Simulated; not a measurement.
**Field-gradient calculation, with input and output: Ge2W**

Ge2W (I4/mmm, 3 atoms in the cell), computed with DFT, r2SCAN, PAW with the program's default frozen-core files, scalar-relativistic, no spin polarisation.

The structure derives from an entry of the Crystallography Open Database. It belongs to a series of runs on one base structure; here: shortest bond scaled by 1, PAW files. Figures and captions count atoms from 1; the log counts them from 0 in places.

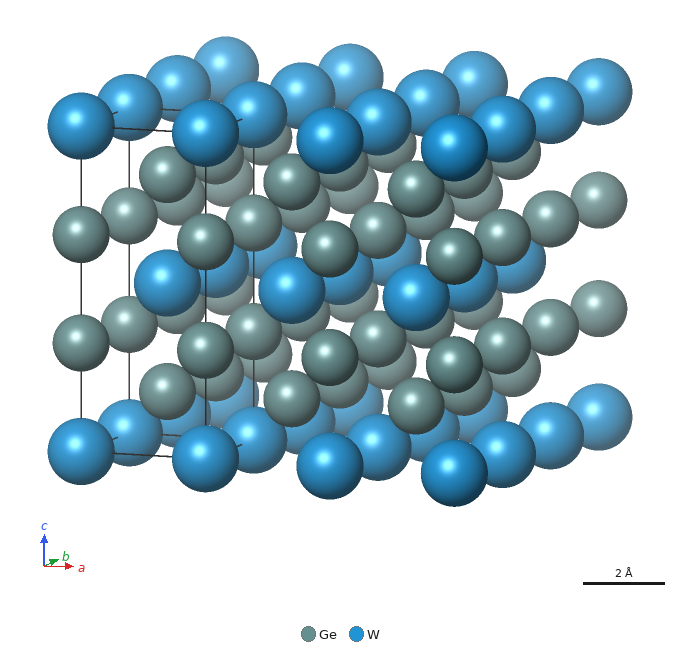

*The structure (spheres-only view of the cell 2 times as large as that of the calculation, set on its symmetry axes, repeated 3 × 3 × 1, seen slightly off an axis).*

Input file:
```yaml
crystal:
  lattice:
    - [-1.66, 1.66, 4.096]
    - [1.66, -1.66, 4.096]
    - [1.66, 1.66, -4.096]
  atoms:
    - { symbol: Ge, position: [0.3333, 0.3333, 0.0] }
    - { symbol: Ge, position: [0.6667, 0.6667, 0.0] }
    - { symbol: W, position: [0.0, 0.0, 0.0] }
kpoints:
  mp_grid: { grid: [13, 13, 13] }
scf:
  occupations: { method: fermi_dirac, width: 0.05 }
hamiltonian:
  xc: r2scan
  pseudopotentials: { kind: paw }
output:
  forces: true
  stress: true
  eigenvalues: true
  efg: { contact_densities: true }
  populations: true
```

Hardware: 1 thread of Intel Xeon @ 2.50GHz (Skylake/Cascade Lake), 16 GiB of memory available, shared host.

Launch command:
```bash
dft run input.yaml --threads 1 --pin off --max-ram 3072MiB --backend cpu --events-out ev --progress --plain --runs-dir out
```

What the program printed:
```
basis.fft_grid_basis auto: the FFT boxes are laid along the combinations [[1, 0, 1], [0, 1, 1], [0, 0, 1]] of the cell's own vectors, 3.320, 3.320 and 4.721 Å long. The dense box has 25×25×36 points. Along the cell's own vectors, as sized, it would have 36×36×36, 2.07 times as many. Of the 16 symmetry operations that the crystal satisfies within crystal.symmetry.tolerance (time reversal apart; of a slab, those that keep its plane) the dense box along the cell's own vectors carries 16, and the one as laid loses 12 of those. basis.fft_grid_basis: typed keeps the cell's own vectors: state it where this run's energies or levels are differenced outside the engine with another run's, or held beside a run that keeps those vectors.
W: output.efg is read without spin–orbit coupling, which moves field gradients at and beside such atoms by some per cent and up to a factor of two; PAW files take it under magnetization.noncollinear and magnetization.spin_orbit
Engine: dft, x86_64-unknown-linux-gnu
Pseudopotentials: kind: paw
Pseudopotential: Ge, paw, valence charge 14, recommended cutoff 500 eV (meta_gga), Ge.paw
Pseudopotential: W, paw, valence charge 14, recommended cutoff 500 eV (meta_gga), W.paw
Functional definition: r2SCAN
  parameter k0 = 0.174
  parameter k1 = 0.065
  parameter a1 = 4.9479
  exchange = r2scan_x(k0 = k0, k1 = k1, a1 = a1)
  correlation = r2scan_c
Crystal: 3 atoms, lattice volume = 45.148 Å³
Basis set: ecut = 500 eV, 1139 PW (Γ), FFT grids on a1+a3, a2+a3, a3, exchange–correlation on 100×100×144 points (64 copies of the dense FFT grid, shifted against one another)
Bands: 26, of which v1, the nominal top of the filled ones, is band 21 counted from 1 (20 counted from 0)
Symmetry: 16 space group operations
Space group: I4/mmm (ITA 139), of the structure as read, at distance tolerance 3.6e-5 Å
k-points: 196 of 2197
Non-local potential: Ge, projectors of the file, l = 0: 2, l = 1: 2, l = 2: 3, l = 3: 1
Non-local potential: W, projectors of the file, l = 0: 3, l = 1: 2, l = 2: 2, l = 3: 1
PAW form: soft (Blöchl's): semilocal exchange-correlation on the pseudo side does not see the compensation charge
PAW frozen core: Ge, regenerated for the run's functional (the file was generated under x = pbe(κ = 0.804, μ = 0.2195149727645171), c = pbe(β = 0.06672455060314922))
PAW frozen core: W, regenerated for the run's functional (the file was generated under x = pbe(κ = 0.804, μ = 0.2195149727645171), c = pbe(β = 0.06672455060314922))
PAW one-centre angular grid: Ge, 590 points (default); XC on 160 Gauss nodes
PAW one-centre angular grid: W, 590 points (default); XC on 160 Gauss nodes
Initial density: superposition of atomic densities (neutral atoms: chi_scale 0, normalization atom), corrected by the library's trained network
Initial wavefunctions: pseudopotential atomic-orbital guess
Functional: x = r2scan, c = r2scan; τ floored in thin density (d = 2e-4 eV/Å³)
SCF iter   1: F=—  HF=-19002.654153 eV  |F-HF|=—  |Δ(HF+E_count)|=         —  Δρ=9.00e-3  dr2=1.85e-2  dr2_τ=4.77e-2  ethr=1.77e-3  ⟨swp⟩=5.9  Hψ=23656  notcnv=0
preconditioner: auto → Kerker (q_TF=auto, 2.696 Å⁻¹)  [metal: Δε(μ)=0.019 eV  Ē_g=20.762 eV  σ=0.050 eV  W_gap=0.10  n_scr=14 (ndim 8)  ℏωp=32.2 eV  f_vac=0.000  D(μ)=0.73/eV (n_scr^D=2)]
SCF iter   2: F=—  HF=-19002.706931 eV  |F-HF|=—  |Δ(HF+E_count)|=   5.28e-2  Δρ=3.84e-3  dr2=2.90e-3  dr2_τ=1.80e-4  ethr=4.40e-5  ⟨swp⟩=2.0  Hψ=10888  notcnv=0  defer=88
SCF iter   3: F=—  HF=-19002.707804 eV  |F-HF|=—  |Δ(HF+E_count)|=   8.73e-4  Δρ=1.74e-3  dr2=4.33e-4  dr2_τ=2.77e-5  ethr=6.90e-6  ⟨swp⟩=2.0  Hψ=5925  notcnv=0  defer=88
SCF iter   4: F=—  HF=-19002.708138 eV  |F-HF|=—  |Δ(HF+E_count)|=   3.34e-4  Δρ=4.34e-4  dr2=4.25e-5  dr2_τ=8.43e-6  ethr=1.03e-6  ⟨swp⟩=3.0  Hψ=8999  notcnv=0  defer=88
SCF iter   5: F=—  HF=-19002.708196 eV  |F-HF|=—  |Δ(HF+E_count)|=   5.80e-5  Δρ=1.11e-4  dr2=3.94e-6  dr2_τ=1.18e-7  ethr=1.01e-7  ⟨swp⟩=2.0  Hψ=8706  notcnv=0  defer=88
SCF iter   6: F=—  HF=-19002.708201 eV  |F-HF|=—  |Δ(HF+E_count)|=   5.00e-6  Δρ=2.25e-5  dr2=4.29e-7  dr2_τ=1.19e-8  ethr=9.37e-9  ⟨swp⟩=2.0  Hψ=8708  notcnv=0  defer=88
SCF iter   7: F=-19002.708201 eV  HF=-19002.708201 eV  |F-HF|=4.14e-9  |Δ(HF+E_count)|=   1.08e-8  Δρ=5.66e-6  dr2=1.55e-8  dr2_τ=1.97e-9  ethr=2.38e-10  ⟨swp⟩=7.4  Hψ=19899  notcnv=0
SCF 1 converged in 7 iterations: F = -19002.708201 eV  dr2 = 1.55e-8
  greatest PAW one-centre occupation: 0.999 electrons in one spin orbital (limit 2), on the W atom at site 2 (counted from 0), in its partial waves of l = 0
SCF converged after 7 iterations
Free energy (F): -19002.708201 eV
Harris-Foulkes:  -19002.708201 eV  (|F-HF|=4.14e-9)
Internal energy: -19002.702292 eV  (E = F + TS)
E sigma→0 (E₀):  -19002.705247 eV
Entropy (-TS):   -0.005909 eV (-1.970 meV/atom)
Fermi energy:    17.759473 eV
--- Per-component energies (eV) ---
  E_band       = -228.094455
  E_kinetic    = 677.891084
  E_local      = -4463.007368  (includes V_loc(G=0)·N_el)
  E_nonlocal   = 843.674684
  E_hartree    = 1939.270379
  E_xc         = -389.442056
  E_vxc        = -399.467106  (∫ρ·V_xc dr)
  E_paw        = -12663.172701  (= ΣΔE_a)
  E_vpaw       = -787.149353  (= ΣTr[D̂ρ^β])
  E_aug_tail   = -0.000013  (compensation charges beyond the density's cutoff)
  E_vtau       = 21.422056  (kinetic-family band-sum trace: ∫τ·v_τ [+ j·A + Jᵃ·Aᵃ] dr)
  E_ewald      = -4945.156820
  E_core_change = -2.759480  (= ΣΔE_core)
  E_smearing   = -0.005909  (= −TS)
  E_closure    = -0.000000  (closes the sum)
  Σ components = -19002.708201   (vs F -19002.708201, Δ=0.00e0)
--- Forces (eV/Å), atoms counted from 1 ---
  atom   1  Ge    -0.00000000     0.00000000     0.68737617
  atom   2  Ge    -0.00000000     0.00000000    -0.68737617
  atom   3  W      0.00000000     0.00000000     0.00000000
  max |Σ_I F_I| component: 3.33e-16 eV/Å
--- Stress (GPa, compression-positive) ---
       -0.032017       0.000000       0.000000
        0.000000      -0.032017      -0.000000
        0.000000      -0.000000      -1.591042
  P = ⅓ Tr σ = -0.5517 GPa (-5.517 kbar)
--- PAW observables at the nuclei: V_zz in 10²¹ V/m², potentials from the cell's mean, atoms counted from 1 ---
  atom   1  Ge V_zz =    -1.236400   η = 0.0000   by run symmetry: allowed
            electrostatic potential = -4333.540644 V   contact ρ = 210064.187058 e/Å³
  atom   2  Ge V_zz =    -1.236400   η = 0.0000   by run symmetry: allowed
            electrostatic potential = -4333.540644 V   contact ρ = 210064.187058 e/Å³
  atom   3  W  V_zz =    -7.204074   η = 0.0000   by run symmetry: allowed
            electrostatic potential = -14813.762786 V   contact ρ = 8817884.331507 e/Å³
--- Band table (eV; the first three rows and the last of 196) ---
  k-point 0: bands = ["-58.1734", "-21.8235", "-21.7745", "-21.7745", "-7.8446", "-7.8340", "-7.7779", "-7.7779", "-7.7769", "-7.7514", "-7.7230", "-7.7225", "-7.7225", "-7.6738", "2.8845", "11.1374", "12.6864", "14.9097", "14.9394", "14.9394", "18.4929", "19.9904", "21.3896", "21.3896", "22.0134", "22.8717"]
  k-point 1: bands = ["-58.1728", "-21.8217", "-21.7833", "-21.7824", "-7.8466", "-7.8293", "-7.7843", "-7.7807", "-7.7773", "-7.7448", "-7.7326", "-7.7230", "-7.7123", "-7.6716", "3.0720", "11.3109", "12.3354", "14.5590", "14.9369", "15.3717", "17.7156", "19.5929", "21.2122", "21.4795", "21.9612", "22.4468"]
  k-point 2: bands = ["-58.1712", "-21.8167", "-21.8071", "-21.8043", "-7.8555", "-7.8178", "-7.7943", "-7.7855", "-7.7741", "-7.7395", "-7.7348", "-7.7262", "-7.7038", "-7.6650", "3.6226", "11.7538", "11.7624", "13.6857", "15.0356", "15.8991", "16.1390", "19.2998", "21.2553", "21.6448", "21.7974", "22.1848"]
  k-point 195: bands = ["-58.1731", "-21.8320", "-21.7838", "-21.7738", "-7.8704", "-7.8416", "-7.8385", "-7.8186", "-7.8128", "-7.7164", "-7.6923", "-7.6860", "-7.6799", "-7.6665", "4.9397", "6.3803", "14.3458", "15.2397", "16.6269", "17.1104", "17.1220", "17.3248", "18.7614", "21.2761", "22.1257", "25.4658"]
--- Löwdin populations: 3 sites ---
  site symbol       q [e]
     0     Ge     14.0452
     1     Ge     14.0452
     2      W     13.7639
  spilling = 0.003470 (of n_electrons = 42.000000)
```

File populations.tsv:
```
# site	symbol	l	j	q
# orbitals = lowdin
# n_electrons = 42.000000
# spilling = 0.003470
0	Ge	0_4S	-	1.332720
0	Ge	1_4P	-	2.715657
0	Ge	2_3D	-	9.996808
1	Ge	0_4S	-	1.332720
1	Ge	1_4P	-	2.715657
1	Ge	2_3D	-	9.996808
2	W	0_5S	-	1.952158
2	W	0_6S	-	0.498595
2	W	1_5P	-	5.985796
2	W	2_5D	-	5.327360
```

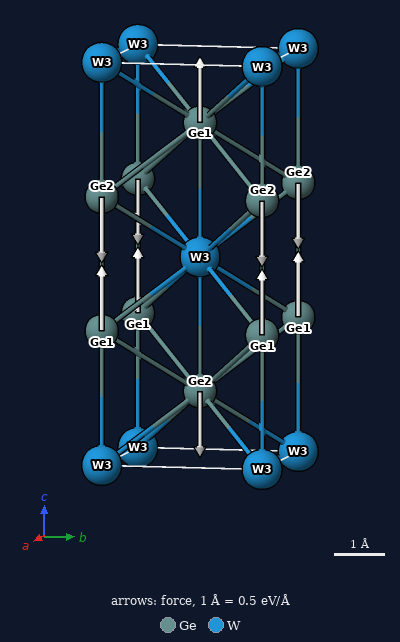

*Forces on the atoms as white arrows (ball-and-stick view of the cell 2 times as large as that of the calculation, set on its symmetry axes, seen slightly off an axis; atoms are numbered from 1 in the order of the input).*

The largest act on Ge1, Ge2 (0.69 eV/Å). The geometry is not a stationary point of this energy.

Summary:

```csv
quantity,value
outcome,converged
space group (tolerance 0.01 Å),I4/mmm (139)
electrons treated,42
free energy,−19002.7082 eV
Fermi energy,17.759 eV
pressure,−0.55 GPa
field gradient V_zz (10²¹ V/m²),"Ge −1.24, Ge −1.24, W −7.20"
largest force (length of the vector),0.687 eV/Å
wall time,33 s
peak memory,0.66 GiB
```

Remarks:

Warnings of the run: the field gradients leave out spin–orbit coupling. Spin–orbit coupling is left out, which matters for W.
